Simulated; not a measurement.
System: CSO, space group R3m (No. 160).

The given structure:
```xyz
3
Lattice="3.2940 1.9018 2.0235 -3.2940 1.9018 2.0235 0.0000 -3.8036 2.0235" Properties=species:S:1:pos:R:3 pbc="T T T"
S     0.0000    0.0000    3.2842
O     0.0000    0.0000    6.0189
C     0.0000    0.0000    4.8425
```

How it was computed, with an electronic-structure code: Born effective charges by linear response at the zone centre, in units of the proton charge, Cartesian axes of the given cell; plane-wave DFT, no spin polarisation. Level: PBE with D3(BJ)+ATM.

- k mesh: 7×7×7
- occupations: fixed
- potentials: JTH PAW
- wave cutoff: 1380 eV
- density cutoff: 11040 eV

Predict the mean Born effective charge of each atom. The cases: S; O; C.

The largest in size is that of C, 1.17 e, and the charges add up to 0.00 e. C is the most anisotropic: its diagonal components run from 0.13 to 3.25 e.

```csv
atom,mean Born effective charge (e),Born charge xx (e),Born charge zz (e)
S,-0.290,0.058,-0.986
O,-0.877,-0.186,-2.259
C,1.167,0.128,3.245
```

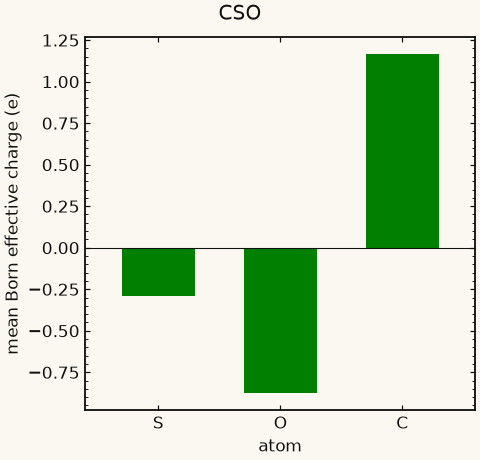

Time and hardware: the run behind this (3 atoms in its input) took 2.8 min (wall time) on 2 threads of Arm Neoverse V1. The host was shared, so the time is rough. The program was a development build.
